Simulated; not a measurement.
**B$_{2}$O$_{3}$: molecular dynamics**

The run: molecular dynamics of B$_{2}$O$_{3}$, SMILES O=BOB=O. Method and program: RKS revPBE/6-31G*.

The geometry comes from this level: PBE0-D4/def2-TZVP. Figures and captions count atoms from 1; the log counts them from 0 in places.

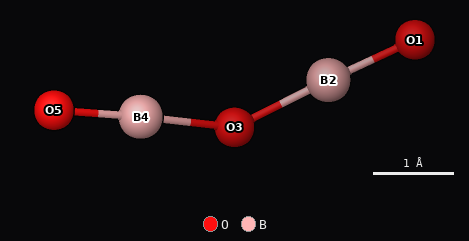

The input geometry (ball-and-stick view, seen at a tilt; atoms are numbered from 1 in the order of the input).

Input file
```yaml
crystal:
  periodic: [false, false, false]
  atoms:
    - {symbol: O, position_ang: [-0.948529, 0.503264, -2.166876]}
    - {symbol: B, position_ang: [-0.473998, 0.055122, -1.154457]}
    - {symbol: O, position_ang: [0.045158, -0.483547, -0.064502]}
    - {symbol: B, position_ang: [0.483929, -0.161523, 1.140266]}
    - {symbol: O, position_ang: [0.893440, 0.086684, 2.245568]}
basis:
  gaussian: {orbitals: "6-31G*"}
hamiltonian: {xc: {name: revPBE}}
md: {timestep: 2 fs, n_steps: 20, ensemble: nvt_langevin, temperature: 300, initial_velocities: maxwell_boltzmann, friction: 0.01, seed: 36}
```

Launch command:
```bash
dft run in.yaml --threads 4 --pin off --events-out ev --progress --plain --max-ram 10444MiB
```

Log
```
Functional definition: revPBE
  name "revPBE"
  cite "Zhang & Yang, Phys. Rev. Lett. 80, 890 (1998) doi:10.1103/PhysRevLett.80.890"
  cite "Perdew, Burke & Ernzerhof, Phys. Rev. Lett. 77, 3865 (1996) doi:10.1103/PhysRevLett.77.3865"
  parameter kappa = 1.245
  parameter beta = 0.06672455060314922
  exchange = pbe_x(kappa = kappa, mu = beta*pi^2/3)
  correlation = pbe_c(beta = beta)
679 factors; their error is unknown
mean field evaluation 1: about -7482.1004 eV, gradient 8.7e1 eV
mean field evaluation 2: about -7376.3320 eV, gradient 2.3e2 eV
mean field evaluation 4: about -7494.7140 eV, gradient 1.8e1 eV
mean field evaluation 8: about -7495.2371 eV, gradient 1.4e-1 eV
mean field evaluation 16: about -7495.1943 eV, gradient 2.3e-5 eV
mean field -7495.19431073 eV, -275.4433104943 hartree, gradient 2.2e-5 eV, S^2 0.000000; 0 other end points of the search recorded, 0 dependent functions left out
the calculation of the forces begins
reference -7495.19433519 eV, -275.4433113932 hartree; 17, 17 occupied and 58, 58 virtual orbitals, 679 factors
md step     0: t =     0.00 fs  T =   240.0 K  F+E_penalty+E_count = -7495.19431073 eV  E_kin = 0.155112 eV  (28 SCF iters)
these checks for a lower state are left out or cut short: starts, cluster_reference, orbital_swaps, neighbouring_geometries, increment
679 factors; their error is unknown
mean field -7495.19964558 eV, -275.4435065464 hartree, gradient 1.2e-5 eV, S^2 0.000000; 0 other end points of the search recorded, 0 dependent functions left out
[... from here on the field's lines of each further geometry are left out, up to the last ...]
md step     1: t =     2.00 fs  T =   254.7 K  F+E_penalty+E_count = -7495.19964558 eV  E_kin = 0.164643 eV  (28 SCF iters)
md step     2: t =     4.00 fs  T =   321.3 K  F+E_penalty+E_count = -7495.21023400 eV  E_kin = 0.207647 eV  (28 SCF iters)
md step     3: t =     6.00 fs  T =   328.4 K  F+E_penalty+E_count = -7495.19377204 eV  E_kin = 0.212274 eV  (29 SCF iters)
md step     4: t =     8.00 fs  T =   310.0 K  F+E_penalty+E_count = -7495.16404968 eV  E_kin = 0.200371 eV  (28 SCF iters)
md step     5: t =    10.00 fs  T =   319.0 K  F+E_penalty+E_count = -7495.17223321 eV  E_kin = 0.206201 eV  (29 SCF iters)
md step     6: t =    12.00 fs  T =   273.8 K  F+E_penalty+E_count = -7495.19197374 eV  E_kin = 0.176975 eV  (28 SCF iters)
md step     7: t =    14.00 fs  T =   270.7 K  F+E_penalty+E_count = -7495.15500696 eV  E_kin = 0.174959 eV  (29 SCF iters)
md step     8: t =    16.00 fs  T =   172.7 K  F+E_penalty+E_count = -7495.09907587 eV  E_kin = 0.111593 eV  (29 SCF iters)
md step     9: t =    18.00 fs  T =   140.3 K  F+E_penalty+E_count = -7495.09879554 eV  E_kin = 0.090652 eV  (30 SCF iters)
md step    10: t =    20.00 fs  T =   182.3 K  F+E_penalty+E_count = -7495.12606696 eV  E_kin = 0.117800 eV  (28 SCF iters)
md step    11: t =    22.00 fs  T =   166.6 K  F+E_penalty+E_count = -7495.12432691 eV  E_kin = 0.107701 eV  (29 SCF iters)
md step    12: t =    24.00 fs  T =   153.8 K  F+E_penalty+E_count = -7495.11171157 eV  E_kin = 0.099408 eV  (29 SCF iters)
md step    13: t =    26.00 fs  T =   226.3 K  F+E_penalty+E_count = -7495.13981654 eV  E_kin = 0.146231 eV  (29 SCF iters)
md step    14: t =    28.00 fs  T =   363.4 K  F+E_penalty+E_count = -7495.18905005 eV  E_kin = 0.234895 eV  (27 SCF iters)
md step    15: t =    30.00 fs  T =   400.0 K  F+E_penalty+E_count = -7495.20522581 eV  E_kin = 0.258493 eV  (28 SCF iters)
md step    16: t =    32.00 fs  T =   377.7 K  F+E_penalty+E_count = -7495.19482838 eV  E_kin = 0.244132 eV  (28 SCF iters)
md step    17: t =    34.00 fs  T =   449.8 K  F+E_penalty+E_count = -7495.20899979 eV  E_kin = 0.290699 eV  (28 SCF iters)
md step    18: t =    36.00 fs  T =   453.8 K  F+E_penalty+E_count = -7495.22440573 eV  E_kin = 0.293291 eV  (28 SCF iters)
md step    19: t =    38.00 fs  T =   430.1 K  F+E_penalty+E_count = -7495.19578341 eV  E_kin = 0.277981 eV  (27 SCF iters)
the calculation of the forces begins
reference -7495.16792224 eV, -275.4423407350 hartree; 17, 17 occupied and 58, 58 virtual orbitals, 679 factors
679 factors; their error is unknown
mean field evaluation 192: about -7495.1679 eV, gradient 4.3e-3 eV
mean field -7495.16789781 eV, -275.4423398373 hartree, gradient 1.5e-5 eV, S^2 0.000000; 1 other end points of the search recorded, 0 dependent functions left out
the calculation of the forces begins
reference -7495.16792224 eV, -275.4423407350 hartree; 17, 17 occupied and 58, 58 virtual orbitals, 679 factors
md step    20: t =    40.00 fs  T =   436.0 K  F+E_penalty+E_count = -7495.16789781 eV  E_kin = 0.281814 eV  (27 SCF iters)
```

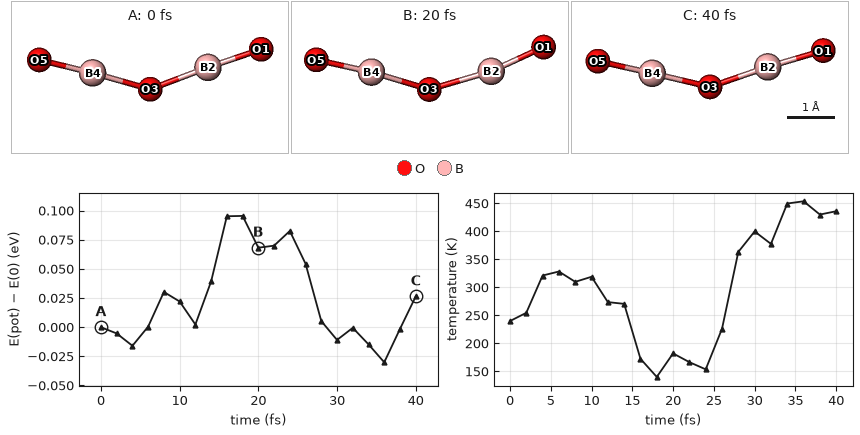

Frames of the molecular dynamics (ball-and-stick, seen at a tilt) above the curves, on which the letters mark them. The trajectory kept here has 21 frames over 40 fs. The temperature starts at 240 K, ranges from 140 to 454 K and averages 331 K over the second half. The potential energy ends 0.026 eV above its first value. After an unweighted best fit of the last frame on the first, the root-mean-square displacement is 0.04 Å.

```
Total energy: -7495.16792224 eV, -275.4423407350 hartree
Atom 0 at    -1.191309     0.403209    -2.172125 Å, force     0.452885    -0.284116     0.839798 eV/Å
Atom 1 at    -0.619700     0.043602    -1.133676 Å, force    -1.036181     0.655374    -1.871669 eV/Å
Atom 2 at    -0.012162    -0.395583    -0.058889 Å, force    -0.391859    -0.934193    -0.708441 eV/Å
Atom 3 at     0.523997    -0.093752     1.082024 Å, force     1.392600     0.843130     2.152270 eV/Å
Atom 4 at     1.116803     0.213939     2.120374 Å, force    -0.417444    -0.280194    -0.411958 eV/Å
Dipole moment:    -0.023430    -0.220781    -0.003595 e Å
```

Trajectory as extended XYZ (Å, eV, eV/Å), 18 of the 21 frames kept, from step=0 to step=20
```
5
Properties=species:S:1:pos:R:3:forces:R:3 step=0 time_fs=0.0 energy=-7495.19431 temperature=240.0
O    -0.9485    0.5033   -2.1669   -0.7398   0.6748  -1.5871
B    -0.4740    0.0551   -1.1545    0.4219  -0.3375   0.9223
O     0.0452   -0.4835   -0.0645    0.0506  -0.5421  -0.0723
B     0.4839   -0.1615    1.1403   -0.3757  -0.1571  -0.9883
O     0.8934    0.0867    2.2456    0.6430   0.3620   1.7254
5
Properties=species:S:1:pos:R:3:forces:R:3 step=1 time_fs=2.0 energy=-7495.19965 temperature=254.7
O    -0.9590    0.5020   -2.1612   -0.8975   0.8027  -1.9344
B    -0.4783    0.0413   -1.1623    0.5426  -0.3890   1.2364
O     0.0385   -0.4853   -0.0672    0.2627  -0.5141   0.3730
B     0.4956   -0.1545    1.1374   -0.3189  -0.1124  -0.6889
O     0.9046    0.0964    2.2512    0.4110   0.2129   1.0138
5
Properties=species:S:1:pos:R:3:forces:R:3 step=2 time_fs=4.0 energy=-7495.21023 temperature=321.3
O    -0.9727    0.5013   -2.1593   -0.6292   0.5303  -1.4011
B    -0.4794    0.0261   -1.1646    0.1169   0.0514   0.4109
O     0.0328   -0.4883   -0.0701    0.5321  -0.5984   0.8950
B     0.5063   -0.1464    1.1305   -0.0089   0.0665   0.3220
O     0.9160    0.1087    2.2600   -0.0109  -0.0498  -0.2268
5
Properties=species:S:1:pos:R:3:forces:R:3 step=4 time_fs=8.0 energy=-7495.16405 temperature=310.0
O    -1.0074    0.4982   -2.1675    0.3752  -0.4296   0.4404
B    -0.4783   -0.0007   -1.1687   -1.1102   1.2186  -1.8208
O     0.0218   -0.4936   -0.0701    0.9499  -0.6491   1.6249
B     0.5295   -0.1250    1.1185    0.3606   0.2642   1.7678
O     0.9377    0.1335    2.2750   -0.5755  -0.4040  -2.0123
5
Properties=species:S:1:pos:R:3:forces:R:3 step=5 time_fs=10.0 energy=-7495.17223 temperature=319.0
O    -1.0238    0.4990   -2.1728    0.5251  -0.5892   0.6515
B    -0.4832   -0.0090   -1.1801   -0.9753   1.1412  -1.3720
O     0.0207   -0.4957   -0.0647    0.7962  -0.3405   1.1992
B     0.5439   -0.1120    1.1194    0.1429   0.1357   1.3899
O     0.9477    0.1443    2.2754   -0.4889  -0.3471  -1.8686
5
Properties=species:S:1:pos:R:3:forces:R:3 step=6 time_fs=12.0 energy=-7495.19197 temperature=273.8
O    -1.0366    0.4994   -2.1755    0.3133  -0.4288   0.2285
B    -0.4927   -0.0141   -1.1961   -0.2869   0.6131   0.1148
O     0.0232   -0.4976   -0.0560    0.4813   0.1109   0.4580
B     0.5573   -0.0983    1.1280   -0.3900  -0.1979   0.0577
O     0.9568    0.1511    2.2708   -0.1177  -0.0973  -0.8590
5
Properties=species:S:1:pos:R:3:forces:R:3 step=7 time_fs=14.0 energy=-7495.15501 temperature=270.7
O    -1.0472    0.5005   -2.1758   -0.0681  -0.1139  -0.4736
B    -0.5041   -0.0178   -1.2122    0.5320   0.0020   1.7806
O     0.0252   -0.4970   -0.0465    0.1962   0.4820  -0.1843
B     0.5680   -0.0864    1.1398   -1.0631  -0.6051  -1.7214
O     0.9664    0.1562    2.2637    0.4030   0.2350   0.5987
5
Properties=species:S:1:pos:R:3:forces:R:3 step=8 time_fs=16.0 energy=-7495.09908 temperature=172.7
O    -1.0593    0.5017   -2.1759   -0.2205  -0.0043  -0.7567
B    -0.5131   -0.0226   -1.2227    0.9492  -0.2586   2.6515
O     0.0256   -0.4933   -0.0378   -0.0239   0.6417  -0.6853
B     0.5757   -0.0782    1.1459   -1.4254  -0.8060  -2.6683
O     0.9776    0.1613    2.2581    0.7206   0.4272   1.4589
5
Properties=species:S:1:pos:R:3:forces:R:3 step=9 time_fs=18.0 energy=-7495.09880 temperature=140.3
O    -1.0715    0.5019   -2.1772    0.0045  -0.2375  -0.3746
B    -0.5182   -0.0281   -1.2239    0.7908  -0.0470   2.4221
O     0.0243   -0.4881   -0.0312   -0.1693   0.6111  -1.0211
B     0.5793   -0.0724    1.1432   -1.2214  -0.6819  -2.1203
O     0.9894    0.1665    2.2575    0.5954   0.3553   1.0940
5
Properties=species:S:1:pos:R:3:forces:R:3 step=11 time_fs=22.0 energy=-7495.12433 temperature=166.6
O    -1.0946    0.4995   -2.1810    0.9625  -1.1104   1.2681
B    -0.5217   -0.0332   -1.2052   -0.4640   1.0147   0.1347
O     0.0182   -0.4738   -0.0275   -0.2805   0.2074  -1.2122
B     0.5737   -0.0654    1.1226    0.1351   0.0420   1.1448
O     1.0151    0.1762    2.2605   -0.3532  -0.1537  -1.3354
5
Properties=species:S:1:pos:R:3:forces:R:3 step=12 time_fs=24.0 energy=-7495.11171 temperature=153.8
O    -1.1047    0.4943   -2.1798    1.1235  -1.2154   1.5537
B    -0.5266   -0.0297   -1.1960   -0.7974   1.2181  -0.5364
O     0.0132   -0.4666   -0.0292   -0.2390   0.0394  -1.0826
B     0.5708   -0.0641    1.1142    0.5916   0.2831   2.1563
O     1.0259    0.1811    2.2590   -0.6787  -0.3251  -2.0909
5
Properties=species:S:1:pos:R:3:forces:R:3 step=13 time_fs=26.0 energy=-7495.13982 temperature=226.3
O    -1.1139    0.4859   -2.1748    0.9157  -1.0009   1.2152
B    -0.5363   -0.0245   -1.1917   -0.6849   1.0726  -0.4245
O     0.0082   -0.4576   -0.0330   -0.1195  -0.0210  -0.7785
B     0.5699   -0.0643    1.1132    0.5637   0.2817   1.9719
O     1.0355    0.1844    2.2512   -0.6749  -0.3325  -1.9841
5
Properties=species:S:1:pos:R:3:forces:R:3 step=14 time_fs=28.0 energy=-7495.18905 temperature=363.4
O    -1.1226    0.4737   -2.1685    0.4494  -0.5785   0.4506
B    -0.5499   -0.0176   -1.1895   -0.2844   0.7137   0.1654
O     0.0035   -0.4462   -0.0392    0.0917  -0.0196  -0.2683
B     0.5701   -0.0649    1.1175    0.0767   0.0565   0.7161
O     1.0433    0.1872    2.2359   -0.3333  -0.1721  -1.0637
5
Properties=species:S:1:pos:R:3:forces:R:3 step=15 time_fs=30.0 energy=-7495.20523 temperature=400.0
O    -1.1308    0.4596   -2.1631   -0.1486  -0.0597  -0.5389
B    -0.5639   -0.0069   -1.1881    0.2571   0.2365   1.0026
O    -0.0006   -0.4344   -0.0472    0.2912  -0.0084   0.2338
B     0.5690   -0.0658    1.1221   -0.5913  -0.2522  -0.9384
O     1.0510    0.1906    2.2152    0.1916   0.0839   0.2409
5
Properties=species:S:1:pos:R:3:forces:R:3 step=16 time_fs=32.0 energy=-7495.19483 temperature=377.7
O    -1.1390    0.4465   -2.1603   -0.5316   0.2593  -1.1574
B    -0.5759    0.0044   -1.1829    0.5292  -0.0283   1.3627
O    -0.0030   -0.4240   -0.0546    0.4184  -0.0699   0.6141
B     0.5638   -0.0675    1.1231   -1.0193  -0.4486  -2.0430
O     1.0613    0.1940    2.1938    0.6033   0.2875   1.2236
5
Properties=species:S:1:pos:R:3:forces:R:3 step=18 time_fs=36.0 energy=-7495.22441 temperature=453.8
O    -1.1625    0.4227   -2.1634   -0.1331   0.0149  -0.3454
B    -0.5952    0.0240   -1.1570   -0.2719   0.3625  -0.2925
O    -0.0055   -0.4058   -0.0601    0.2118  -0.5392   0.3890
B     0.5408   -0.0785    1.1046    0.0815   0.1431  -0.1384
O     1.0899    0.2048    2.1580    0.1116   0.0187   0.3872
5
Properties=species:S:1:pos:R:3:forces:R:3 step=19 time_fs=38.0 energy=-7495.19578 temperature=430.1
O    -1.1771    0.4127   -2.1682    0.2954  -0.2353   0.4833
B    -0.6054    0.0326   -1.1430   -0.8855   0.6655  -1.4962
O    -0.0078   -0.3989   -0.0599   -0.0721  -0.8287  -0.1444
B     0.5301   -0.0869    1.0904    1.0198   0.6307   1.5555
O     1.1045    0.2092    2.1411   -0.3575  -0.2321  -0.3983
5
Properties=species:S:1:pos:R:3:forces:R:3 step=20 time_fs=40.0 energy=-7495.16790 temperature=436.0
O    -1.1913    0.4032   -2.1721    0.4529  -0.2841   0.8398
B    -0.6197    0.0436   -1.1337   -1.0362   0.6554  -1.8717
O    -0.0122   -0.3956   -0.0589   -0.3919  -0.9342  -0.7084
B     0.5240   -0.0938    1.0820    1.3926   0.8431   2.1523
O     1.1168    0.2139    2.1204   -0.4174  -0.2802  -0.4120
```

Key numbers

```csv
quantity,value
outcome,finished
mean temperature over the second half,331 K
trajectory,"20 steps, 40 fs"
ensemble,nvt_langevin
temperature in the input,300 K
time step,2 fs
potential energy (last step),−7495.1679 eV
SCF solution under orbital rotations (last step),stable
largest force (length of the vector) (last step),2.699 eV/Å
dipole moment (last step),1.07 D
hardware,"4 threads of Arm Neoverse V2, 23 GiB of memory available, shared host"
wall time,7 s (CPU time 25 s)
peak memory,0.12 GiB
```

Remarks

So short a trajectory is not equilibrated. The logged temperature at the start can lie below the typed one, since it is counted over all degrees of freedom.
